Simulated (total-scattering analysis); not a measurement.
# Cooling Pd: from the melt to an amorphous solid

The plot shows three simulated samples of Pd that differ in temperature. The method: classical molecular dynamics, EAM universal-3 functions (Foiles, Baskes and Daw, Phys. Rev. B 33, 7983 (1986)). Each curve is an average over some 8 ps. The melt was made from a random start and cooled at 50 K/ps.

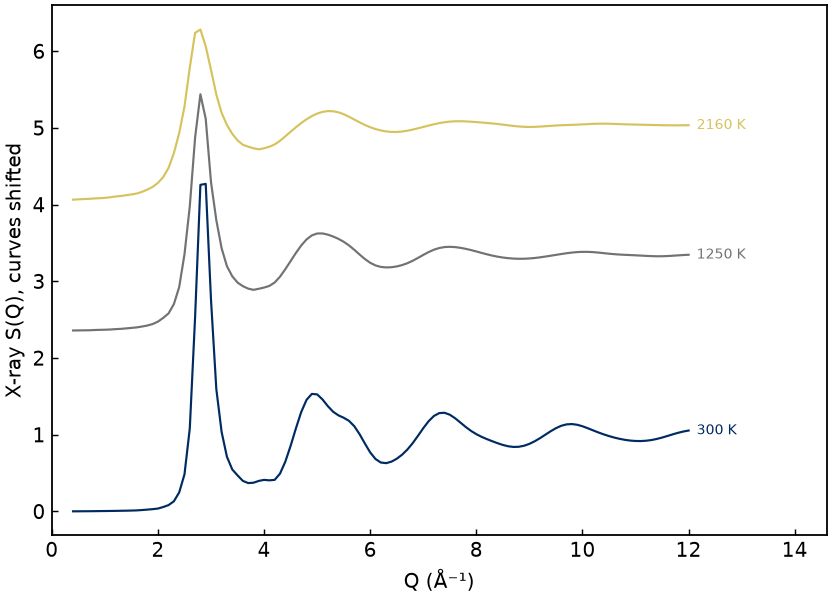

```
temperature (K)  density (g/cm³)  highest peak of S(Q) (Å⁻¹)  S there
            300            11.70                        2.85     4.50
           1250            11.14                        2.82     3.11
           2160            10.52                        2.76     2.27
```

On cooling from 2160 to 300 K the highest peak of S(Q) grows from 2.27 to 4.50: the colder the sample, the sharper its local order. The hottest sample is 10.1 % less dense than the coldest. At 300 K the atoms hardly diffuse any more, yet the curve still looks like a liquid's: broad waves and no sharp lines. That is what marks an amorphous solid. So fast a quench leaves no time for crystals; at ordinary rates they may well form.

The run (LAMMPS, dynamics of 46279 steps in all, Pd, 600 atoms) took 26 s on 1 thread of Arm Neoverse V2, shared host.
